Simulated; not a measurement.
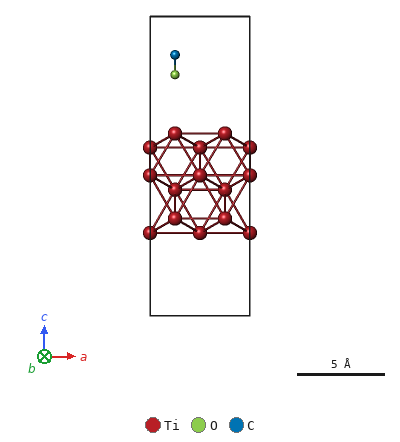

**Figure 1.** The structure as given in the input (ball-and-stick view of the cell of the calculation, with the vacuum cut short, along the b axis). Near neighbours in the crystal (not all of them lie inside the picture): Ti has 8 Ti at 2.82 to 2.89 Å; Ti has 10 Ti at 2.79 to 2.89 Å; Ti has 12 Ti at 2.79 to 2.89 Å; O has 1 C at 1.15 Å; C has 1 O at 1.15 Å.

Ti12CO: single-point calculation (part 1 of 2)

System: Ti12CO (slab, 14 atoms in the cell).
Method: DFT PBE+D3(BJ), scalar-relativistic, plane waves, PAW, PAW set soft_1, no spin polarisation.

The structure derives from an entry of the Crystallography Open Database. Figures and captions count atoms from 1; the log counts them from 0 in places.

### The input
```yaml
crystal:
  lattice:
    - [5.7723543929, 0.0, 0.0]
    - [0.0, 4.5739693184, 0.0]
    - [0.0, 0.0, 24.9019456848]
  atoms:
    - { symbol: Ti, position: [0.0, 0.75, 0.1606300187] }
    - { symbol: Ti, position: [0.5, 0.75, 0.1606300187] }
    - { symbol: Ti, position: [0.25, 0.25, 0.1940879501] }
    - { symbol: Ti, position: [0.75, 0.25, 0.1940879501] }
    - { symbol: Ti, position: [0.25, 0.75, 0.2610038129] }
    - { symbol: Ti, position: [0.75, 0.75, 0.2610038129] }
    - { symbol: Ti, position: [0.0, 0.25, 0.2943786325] }
    - { symbol: Ti, position: [0.5, 0.25, 0.2943786325] }
    - { symbol: Ti, position: [0.0, 0.75, 0.358860035] }
    - { symbol: Ti, position: [0.5, 0.75, 0.358860035] }
    - { symbol: Ti, position: [0.25, 0.25, 0.3916138043] }
    - { symbol: Ti, position: [0.75, 0.25, 0.3916138043] }
    - { symbol: O, position: [0.25, 0.75, 0.5281493202] }
    - { symbol: C, position: [0.25, 0.75, 0.5743304506] }
basis:
  ecutwfc: 420
kpoints:
  mp_grid: { grid: [5, 6, 1] }
hamiltonian:
  xc: pbe
  pseudopotentials: { kind: paw, paw: { folder: soft_1 } }
  dispersion: d3bj
scf:
  occupations: { method: gaussian, width: 0.1 }
output:
  forces: true
  eigenvalues: true
efield:
  axis: 3
  dipole_correction: true
  ramp_width: 0.04
```

Launch command:
```bash
dft run input.yaml --threads 4 --pin off --max-ram 12288MiB --backend cpu --events-out ev --progress --plain --runs-dir out
```

### The program's output
```
Engine: dft, x86_64-unknown-linux-gnu
Pseudopotentials: kind: paw
Pseudopotential: Ti, paw, valence charge 12, recommended cutoff 420 eV (normal), [file]
Pseudopotential: O, paw, valence charge 6, recommended cutoff 420 eV (normal), [file]
Pseudopotential: C, paw, valence charge 4, recommended cutoff 420 eV (normal), [file]
Functional definition: PBE
  parameter kappa = 0.804
  parameter beta = 0.06672455060314922
  exchange = pbe_x(kappa = kappa, mu = beta*pi^2/3)
  correlation = pbe_c(beta = beta)
Crystal: 14 atoms, lattice volume = 657.475 Å³
Basis set: ecut = 420 eV, 12907 PW (Γ), exchange–correlation on 80×64×360 points (8 copies of the dense FFT grid, shifted against one another)
Bands: 93, of which v1, the nominal top of the filled ones, is band 77 counted from 1 (76 counted from 0)
Symmetry: 4 space group operations
Space group: Pmm2 (ITA 25), of the structure as read, at distance tolerance 8.7e-5 Å
k-points: 12 of 30
Non-local potential: Ti, projectors of the file, l = 0: 3, l = 1: 2, l = 2: 3, l = 3: 1
Non-local potential: O, projectors of the file, l = 0: 2, l = 1: 2, l = 2: 1
Non-local potential: C, projectors of the file, l = 0: 2, l = 1: 2, l = 2: 1
PAW form: soft (Blöchl's): semilocal exchange-correlation on the pseudo side does not see the compensation charge
PAW one-centre angular grid: Ti, 590 points (default); XC on 64 Gauss nodes
PAW one-centre angular grid: O, 110 points (default); XC on 64 Gauss nodes
PAW one-centre angular grid: C, 110 points (default); XC on 64 Gauss nodes
Initial wavefunctions: pseudopotential atomic-orbital guess
Functional: x = pbe(κ = 0.804, μ = 0.2195149727645171), c = pbe(β = 0.06672455060314922)
SCF iter   1: F=—  HF=-30823.637662 eV  |F-HF|=—  |Δ(HF+E_count)|=         —  Δρ=5.45e-2  dr2=1.54e2  ethr=3.10e-3  p=-0.000 e·Å  D=-3.20e-7 V/Å  ΔV_dip=0.00 eV  dr2_dipole=3.18e-1  V_vac-E_F(+/−)=8.19/8.19 eV  ⟨swp⟩=9.9  Hψ=5657  notcnv=0
efield: sawtooth ramp at fractional position 0.8475 (placed from the atoms, in the widest stretch of the axis that holds none; the zero of the levels goes with the place), width 0.0400; the density the first Hamiltonian is built on has a dipole p = -0.000 e·Å; the dipole correction subtracts the counter field D = -3.20e-7 V/Å, which shifts the + side's vacuum level by +0.00 eV against the − side's; the planar-averaged density in the ramp window peaks in size at 8.7e-7 e/Å³
preconditioner: auto → LDOS  [metal: Δε(μ)=0.039 eV  Ē_g=3.180 eV  σ=0.100 eV  W_gap=0.21  n_scr=108 (ndim 8)  ℏωp=10.8 eV  f_vac=0.547  D(μ)=15.90/eV (n_scr^D=108)  β→1.0]
SCF iter   2: F=—  HF=-30833.575685 eV  |F-HF|=—  |Δ(HF+E_count)|=    9.94e0  Δρ=8.07e-2  dr2=9.21e2  ethr=3.10e-3  p=0.150 e·Å  D=4.12e-2 V/Å  ΔV_dip=-1.03 eV  dr2_dipole=2.52e2  V_vac-E_F(+/−)=-0.50/0.52 eV  ⟨swp⟩=16.3  Hψ=11215  notcnv=1  defer=42  recentre
SCF iter   3: F=—  HF=-30814.952745 eV  |F-HF|=—  |Δ(HF+E_count)|=    1.86e1  Δρ=3.11e-2  dr2=5.22e1  ethr=3.10e-3  p=0.025 e·Å  D=6.80e-3 V/Å  ΔV_dip=-0.17 eV  dr2_dipole=4.80e-2  V_vac-E_F(+/−)=6.60/6.76 eV  ⟨swp⟩=11.3  Hψ=5489  notcnv=0  defer=52
SCF iter   4: F=—  HF=-30817.179903 eV  |F-HF|=—  |Δ(HF+E_count)|=    2.23e0  Δρ=4.58e-2  dr2=1.11e2  ethr=3.10e-3  p=-1.275 e·Å  D=-3.51e-1 V/Å  ΔV_dip=8.74 eV  dr2_dipole=7.39e1  V_vac-E_F(+/−)=12.80/4.08 eV  ⟨swp⟩=9.1  Hψ=3045  notcnv=0  defer=47  recentre
SCF iter   5: F=—  HF=-30812.195382 eV  |F-HF|=—  |Δ(HF+E_count)|=    4.98e0  Δρ=1.73e-2  dr2=5.89e0  ethr=3.10e-3  p=-0.770 e·Å  D=-2.12e-1 V/Å  ΔV_dip=5.28 eV  dr2_dipole=4.32e-1  V_vac-E_F(+/−)=10.24/4.99 eV  ⟨swp⟩=4.5  Hψ=2226  notcnv=0  defer=32
SCF iter   6: F=—  HF=-30811.744347 eV  |F-HF|=—  |Δ(HF+E_count)|=   4.51e-1  Δρ=7.98e-3  dr2=2.07e0  ethr=3.10e-3  p=-0.808 e·Å  D=-2.22e-1 V/Å  ΔV_dip=5.54 eV  dr2_dipole=7.84e-1  V_vac-E_F(+/−)=10.13/4.62 eV  ⟨swp⟩=3.9  Hψ=1884  notcnv=0  defer=35
SCF iter   7: F=—  HF=-30811.550343 eV  |F-HF|=—  |Δ(HF+E_count)|=   1.94e-1  Δρ=5.26e-3  dr2=8.76e-1  ethr=1.34e-3  p=-0.677 e·Å  D=-1.86e-1 V/Å  ΔV_dip=4.64 eV  dr2_dipole=6.32e-1  V_vac-E_F(+/−)=8.91/4.29 eV  ⟨swp⟩=3.2  Hψ=1801  notcnv=0  defer=34
SCF iter   8: F=—  HF=-30811.389735 eV  |F-HF|=—  |Δ(HF+E_count)|=   1.61e-1  Δρ=4.07e-3  dr2=5.17e-1  ethr=5.69e-4  p=-0.339 e·Å  D=-9.34e-2 V/Å  ΔV_dip=2.33 eV  dr2_dipole=5.75e-2  V_vac-E_F(+/−)=6.32/4.00 eV  ⟨swp⟩=2.3  Hψ=1567  notcnv=0  defer=32
SCF iter   9: F=—  HF=-30811.275665 eV  |F-HF|=—  |Δ(HF+E_count)|=   1.14e-1  Δρ=1.96e-3  dr2=1.76e-1  ethr=3.36e-4  p=-0.331 e·Å  D=-9.11e-2 V/Å  ΔV_dip=2.27 eV  dr2_dipole=1.04e-1  V_vac-E_F(+/−)=6.15/3.89 eV  ⟨swp⟩=2.9  Hψ=1676  notcnv=0  defer=30
SCF iter  10: F=—  HF=-30811.202395 eV  |F-HF|=—  |Δ(HF+E_count)|=   7.33e-2  Δρ=1.75e-3  dr2=7.75e-2  ethr=1.14e-4  p=-0.151 e·Å  D=-4.15e-2 V/Å  ΔV_dip=1.03 eV  dr2_dipole=1.82e-3  V_vac-E_F(+/−)=4.86/3.82 eV  ⟨swp⟩=2.7  Hψ=1664  notcnv=0  defer=29
SCF iter  11: F=—  HF=-30811.173461 eV  |F-HF|=—  |Δ(HF+E_count)|=   2.89e-2  Δρ=9.22e-4  dr2=3.62e-2  ethr=5.03e-5  p=-0.044 e·Å  D=-1.21e-2 V/Å  ΔV_dip=0.30 eV  dr2_dipole=5.94e-3  V_vac-E_F(+/−)=4.15/3.85 eV  ⟨swp⟩=2.8  Hψ=1722  notcnv=0  defer=29
SCF iter  12: F=—  HF=-30811.172357 eV  |F-HF|=—  |Δ(HF+E_count)|=   1.10e-3  Δρ=4.74e-4  dr2=1.38e-2  ethr=2.35e-5  p=-0.021 e·Å  D=-5.88e-3 V/Å  ΔV_dip=0.15 eV  dr2_dipole=6.24e-3  V_vac-E_F(+/−)=3.98/3.83 eV  ⟨swp⟩=2.1  Hψ=1476  notcnv=0  defer=29
SCF iter  13: F=—  HF=-30811.172476 eV  |F-HF|=—  |Δ(HF+E_count)|=   1.19e-4  Δρ=1.57e-4  dr2=4.81e-4  ethr=8.99e-6  p=-0.036 e·Å  D=-9.85e-3 V/Å  ΔV_dip=0.25 eV  dr2_dipole=2.17e-7  V_vac-E_F(+/−)=4.05/3.80 eV  ⟨swp⟩=2.1  Hψ=1404  notcnv=0  defer=29
SCF iter  14: F=—  HF=-30811.172527 eV  |F-HF|=—  |Δ(HF+E_count)|=   5.09e-5  Δρ=7.40e-5  dr2=5.22e-5  ethr=3.13e-7  p=-0.033 e·Å  D=-9.08e-3 V/Å  ΔV_dip=0.23 eV  dr2_dipole=8.84e-7  V_vac-E_F(+/−)=4.02/3.80 eV  ⟨swp⟩=3.3  Hψ=1508  notcnv=0  defer=29
SCF iter  15: F=—  HF=-30811.172520 eV  |F-HF|=—  |Δ(HF+E_count)|=   6.72e-6  Δρ=3.97e-5  dr2=1.60e-5  ethr=3.39e-8  p=-0.033 e·Å  D=-9.00e-3 V/Å  ΔV_dip=0.22 eV  dr2_dipole=1.71e-6  V_vac-E_F(+/−)=4.02/3.79 eV  ⟨swp⟩=3.1  Hψ=1733  notcnv=0  defer=29
SCF iter  16: F=—  HF=-30811.172521 eV  |F-HF|=—  |Δ(HF+E_count)|=   1.17e-6  Δρ=1.80e-5  dr2=2.39e-6  ethr=1.04e-8  p=-0.033 e·Å  D=-9.04e-3 V/Å  ΔV_dip=0.23 eV  dr2_dipole=1.82e-7  V_vac-E_F(+/−)=4.02/3.79 eV  ⟨swp⟩=3.0  Hψ=1490  notcnv=0  defer=29
SCF iter  17: F=—  HF=-30811.172523 eV  |F-HF|=—  |Δ(HF+E_count)|=   1.64e-6  Δρ=7.16e-6  dr2=5.02e-7  ethr=1.55e-9  p=-0.033 e·Å  D=-9.12e-3 V/Å  ΔV_dip=0.23 eV  dr2_dipole=2.21e-8  V_vac-E_F(+/−)=4.02/3.79 eV  ⟨swp⟩=3.6  Hψ=1693  notcnv=0  defer=28
SCF iter  18: F=-30811.172523 eV  HF=-30811.172523 eV  |F-HF|=7.81e-8  |Δ(HF+E_count)|=   3.74e-7  Δρ=2.75e-6  dr2=7.33e-8  ethr=6.49e-11  p=-0.033 e·Å  D=-9.12e-3 V/Å  ΔV_dip=0.23 eV  dr2_dipole=7.36e-10  V_vac-E_F(+/−)=4.02/3.79 eV  ⟨swp⟩=20.8  Hψ=6737  notcnv=0
SCF 1 converged in 18 iterations: F = -30811.172523 eV  dr2 = 7.33e-8
  greatest PAW one-centre occupation: 0.999 electrons in one spin orbital (limit 2), on the Ti atom at site 4 (counted from 0), in its partial waves of l = 0
```

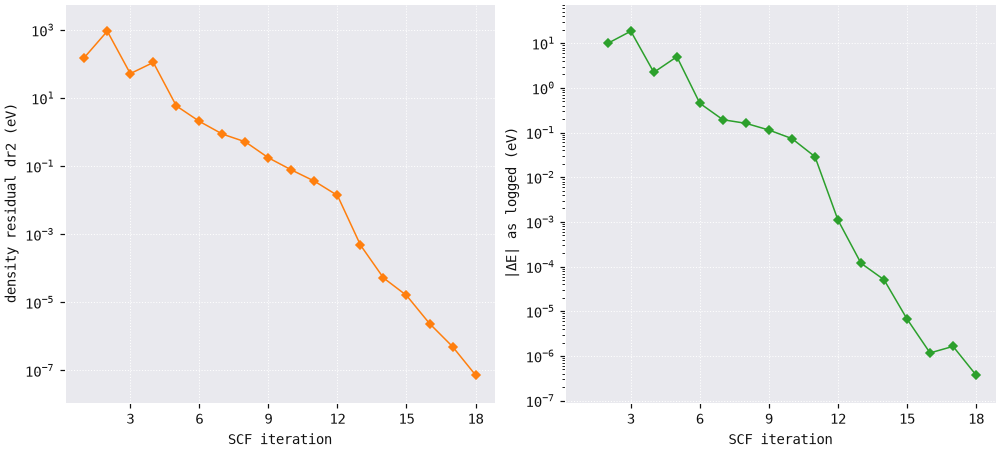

**Figure 2.** Convergence of the self-consistent field: density residual dr2 and size of the energy change against the SCF iteration. The residual falls unevenly and jumps up by a factor of two or more 2 times on the way down.

```
SCF converged after 18 iterations
Free energy (F): -30811.172523 eV
Harris-Foulkes:  -30811.172523 eV  (|F-HF|=7.81e-8)
Internal energy: -30811.069556 eV  (E = F + TS)
E sigma→0 (E₀):  -30811.121040 eV
Entropy (-TS):   -0.102968 eV (-7.355 meV/atom)
Fermi energy:    1.994394 eV
Dipole field:    D = -0.009102 V/Å  (p = -0.033072 e·Å, saw-weighted, corrected)
Work function:   Φ+ = 4.0168 eV   Φ− = 3.7901 eV
Levels:          The Fermi level and band energies are counted from a zero that moves with the ramp; work functions are not
--- Per-component energies (eV) ---
  E_band       = -3619.660462
  E_kinetic    = 3624.516779
  E_local      = -155430.080135  (includes V_loc(G=0)·N_el)
  E_nonlocal   = 810.653694
  E_hartree    = 75702.786938
  E_xc         = -1503.736951
  E_vxc        = -1882.521961  (∫ρ·V_xc dr)
  E_paw        = -12772.561938  (= ΣΔE_a)
  E_vpaw       = -2145.190719  (= ΣTr[D̂ρ^β])
  E_aug_tail   = -0.000149  (compensation charges beyond the density's cutoff)
  E_efield     = 0.000151  (sawtooth field / dipole correction)
  E_vefield    = -2.554607  (∫n·V_field dr)
  E_ewald      = 58762.688056
  E_disp       = -5.336000  (pairwise vdW)
  E_smearing   = -0.102968  (= −TS)
  E_closure    = -0.000000  (closes the sum)
  Σ components = -30811.172523   (vs F -30811.172523, Δ=0.00e0)
```

Run time: the PBE+D3(BJ) single point behind this (14 atoms in its input) took 42 s of wall time on 4 threads of AMD EPYC 7R13 (Zen 3), with a peak memory of 1.7 GiB. The host was shared, and the program was a development build.
